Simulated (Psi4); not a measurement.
**HSE06/cc-pVTZ run of HBr (SMILES Br)**

What is the vertical singlet–triplet gap of HBr at HSE06/cc-pVTZ? 

The results are computed with Psi4 1.11.

**What was measured.**

From NIST CCCBDB, for the gas: dipole moment 0.83 D.

The results are compared with them further down.

## Step 1: The system as given

HBr: 2 atoms, total charge 0, spin state singlet. As SMILES, `Br`. The coordinates come from a PBE0-D4/def2-TZVP relaxation.

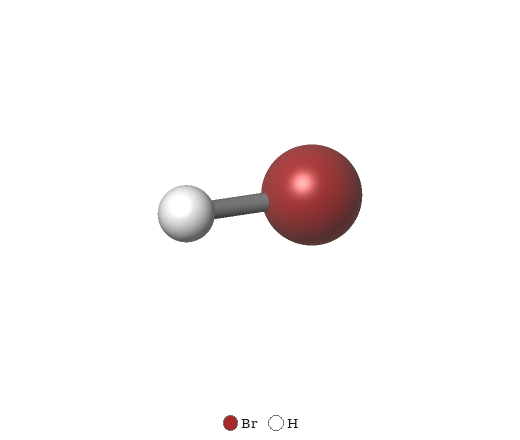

The structure, seen from a chosen angle (bromine red, hydrogen white).

## Step 2: Energy and forces at HSE06/cc-pVTZ

Input file job.py:

```python
import psi4

psi4.set_memory('2200 MB')
psi4.set_num_threads(1)
psi4.set_output_file('run.log', False)

m = psi4.geometry("""
Br    -1.13992059     0.41188471    -0.57646095
H      1.13992059    -0.41188471     0.57646095
units bohr
symmetry c1
""")

psi4.set_options({
    'basis': 'cc-pVTZ',
    'puream': True,
    'e_convergence': 1e-09,
    'd_convergence': 1e-08,
    'scf_type': 'pk',
    'dft_radial_points': 99,
    'dft_spherical_points': 590,
})

e, wfn = psi4.gradient('hse06', return_wfn=True)
psi4.oeprop(wfn, 'DIPOLE', 'LOWDIN_CHARGES', 'MULLIKEN_CHARGES', title='HSE06')
print('gradient / Eh bohr^-1')
print(e.np.round(6))
print(f'energy = {wfn.energy():.10f} Eh')
for k, v in sorted(psi4.core.scalar_variables().items()):
    print(f'{k:45s} {v:18.10f}')
```

On the command line:

```
$ python job.py
```

run.log:

```text
[...]
  Running in c1 symmetry.
[...]
  Nuclear repulsion =   13.038750043586015
[...]
  Multiplicity = 1
[...]
  Nalpha       = 18
  Nbeta        = 18
[...]
    Number of basis functions: 57
[...]
   @RKS iter   1: -2574.22089900387437   -1.23274e+00   2.04645e-02 ADIIS/DIIS
[...]
   @RKS iter   9: -2574.48700113801897   -1.36424e-12   1.51236e-09 DIIS
[...]
    Orbital Energies [Eh]
    ---------------------
    Doubly Occupied:
       1A   -483.266693     2A    -62.659063     3A    -56.424112
       4A    -56.420885     5A    -56.420885     6A     -8.780364
       7A     -6.587206     8A     -6.576338     9A     -6.576338
      10A     -2.671562    11A     -2.667967    12A     -2.667967
      13A     -2.659134    14A     -2.659134    15A     -0.800238
      16A     -0.443864    17A     -0.306597    18A     -0.306597
[...]
  @RKS Final Energy: -2574.48700113801897
   => Energetics <=
    Nuclear Repulsion Energy =             13.0387500435860151
    One-Electron Energy =               -3608.4683671536004113
    Two-Electron Energy =                1090.3732855735847806
    DFT Exchange-Correlation Energy =     -69.4306696015891589
    Empirical Dispersion Energy =           0.0000000000000000
    VV10 Nonlocal Energy =                  0.0000000000000000
    Total Energy =                      -2574.4870011380189680
[...]
  -Total Gradient:
     Atom            X                  Y                   Z
    ------   -----------------  -----------------  -----------------
       1        0.000000000000     0.000000000000     0.000565951740
       2       -0.000000000000    -0.000000000000    -0.000569599181
[...]
 Multipole Moments:
 ------------------------------------------------------------------------------------
     Multipole            Electronic (a.u.)      Nuclear  (a.u.)        Total (a.u.)
 ------------------------------------------------------------------------------------
 L = 1.  Multiply by 2.5417464519 to convert [e a0] to [Debye]
 Dipole X            :          0.0000000            0.0000000            0.0000000
 Dipole Y            :          0.0000000            0.0000000            0.0000000
 Dipole Z            :         -1.0915759            1.4657917            0.3742158
 Magnitude           :                                                    0.3742158
[...]
  Mulliken Charges: (a.u.)
   Center  Symbol    Alpha    Beta     Spin     Total
       1    BR    17.56302 17.56302  0.00000 -0.12604
       2     H     0.43698  0.43698  0.00000  0.12604
   Total alpha = 18.00000, Total beta = 18.00000, Total charge =  0.00000
  Lowdin Charges: (a.u.)
   Center  Symbol    Alpha    Beta     Spin     Total
       1    BR    17.42841 17.42841  0.00000  0.14319
       2     H     0.57159  0.57159  0.00000 -0.14319
  Total alpha = 18.00000, Total beta = 18.00000, Total charge =  0.00000
```

The script printed:

```text
gradient / Eh bohr^-1
[[ 0.        0.        0.000566]
 [-0.       -0.       -0.00057 ]]
energy = -2574.4870011380 Eh
CURRENT ENERGY                                  -2574.4870011380
CURRENT REFERENCE ENERGY                        -2574.4870011380
DD SOLVATION ENERGY                                 0.0000000000
DFT FUNCTIONAL TOTAL ENERGY                     -2574.4870011380
DFT TOTAL ENERGY                                -2574.4870011380
DFT VV10 ENERGY                                     0.0000000000
DFT XC ENERGY                                     -69.4306696016
GRID ELECTRONS ALPHA                               17.9999999992
GRID ELECTRONS BETA                                17.9999999992
GRID ELECTRONS TOTAL                               35.9999999984
NUCLEAR REPULSION ENERGY                           13.0387500436
ONE-ELECTRON ENERGY                             -3608.4683671536
PCM POLARIZATION ENERGY                             0.0000000000
PE ENERGY                                           0.0000000000
SCF ITERATION ENERGY                            -2574.4870011380
SCF ITERATIONS                                      9.0000000000
SCF TOTAL ENERGY                                -2574.4870011380
TWO-ELECTRON ENERGY                              1090.3732855736
XC GRID RADIAL POINTS                              99.0000000000
XC GRID SPHERICAL POINTS                          590.0000000000
XC GRID TOTAL POINTS                           109098.0000000000
```

Run time: 95 s. Hardware: 1 thread of Intel Xeon at 2.70GHz, shared host; peak memory 1.2 GiB.

## Step 3: The triplet, same level

Input file brh.inp:

```
memory 2200 MB

molecule {
  0 3
  Br
  H 1 1.420474
  symmetry c1
  no_reorient
  no_com
}

set {
  reference            uks
  puream               true
  e_convergence        1e-09
  d_convergence        1e-08
  scf_type             pk
  dft_radial_points    99
  dft_spherical_points 590
  maxiter              100
}

e, wfn = gradient("hse06/cc-pVTZ", return_wfn=True)
oeprop(wfn, "MULLIKEN_CHARGES", "WIBERG_LOWDIN_INDICES", "DIPOLE", title="HSE06")
```

On the command line:

```
$ psi4 -n 1 brh.inp brh.out
```

brh.out, cut to the lines that bear on the results:

```text
[...]
  Running in c1 symmetry.
[...]
  Nuclear repulsion =   13.038747892217669
[...]
  Multiplicity = 3
[...]
  Nalpha       = 19
  Nbeta        = 17
[...]
    Number of basis functions: 57
[...]
   @UKS iter   1: -2574.06235964393954   -1.07420e+00   1.87557e-02 DIIS/ADIIS
[...]
   @UKS iter  10: -2574.25656427916510   -1.81899e-12   3.20279e-09 DIIS
[...]
   @S^2 Observed:                2.003942540E+00
[...]
  @UKS Final Energy: -2574.25656427916510
   => Energetics <=
    Nuclear Repulsion Energy =             13.0387478922176694
    One-Electron Energy =               -3605.8307301867289425
    Two-Electron Energy =                1087.9568057658902944
    DFT Exchange-Correlation Energy =     -69.4213877505438148
    Empirical Dispersion Energy =           0.0000000000000000
    VV10 Nonlocal Energy =                  0.0000000000000000
    Total Energy =                      -2574.2565642791651044
[...]
  -Total Gradient:
     Atom            X                  Y                   Z
    ------   -----------------  -----------------  -----------------
       1       -0.000000000002    -0.000000000001     0.145441522645
       2       -0.000000000000    -0.000000000000    -0.145430374656
[...]
 Multipole Moments:
 ------------------------------------------------------------------------------------
     Multipole            Electronic (a.u.)      Nuclear  (a.u.)        Total (a.u.)
 ------------------------------------------------------------------------------------
 L = 1.  Multiply by 2.5417464519 to convert [e a0] to [Debye]
 Dipole X            :          0.0000000            0.0000000            0.0000000
 Dipole Y            :          0.0000000            0.0000000            0.0000000
 Dipole Z            :         -1.9982186            1.4657920           -0.5324267
 Magnitude           :                                                    0.5324267
[...]
  Mulliken Charges: (a.u.)
   Center  Symbol    Alpha    Beta     Spin     Total
       1    BR    17.86375 16.70742  1.15633  0.42884
       2     H     1.13625  0.29258  0.84367 -0.42884
   Total alpha = 19.00000, Total beta = 17.00000, Total charge = -0.00000
  Wiberg Bond Indices using Orthogonal Lowdin Orbitals:
  Total Bond Index:
  Irrep: 1 Size: 2 x 2
                 1                   2
[...]
```

Wall time 1.7 min (1 thread of Intel Xeon at 2.70GHz, shared host); peak memory 1.2 GiB.

## Step 4: What came out

Level: HSE06/cc-pVTZ.

```
                                        quantity           value
                           singlet: total energy  -2574.48700 Eh
                          singlet: dipole moment          0.95 D
                            singlet: HOMO energy        -8.34 eV
                            singlet: LUMO energy        -0.60 eV
                          singlet: HOMO–LUMO gap         7.74 eV
               singlet: largest force on an atom      0.029 eV/Å
                           triplet: total energy  -2574.25656 Eh
                          triplet: dipole moment          1.35 D
     triplet: HOMO energy (highest over α and β)        -2.51 eV
                                   triplet: ⟨S²⟩           2.004
               triplet: largest force on an atom      7.479 eV/Å
vertical energy of the triplet above the singlet        6.271 eV
```

**Reading.** At this shape the triplet lies 6.27 eV (145 kcal/mol) above the singlet. At HSE06/cc-pVTZ: The measured dipole moment is 0.83 D (NIST CCCBDB); the computed value is 0.12 D (15 %) too high.
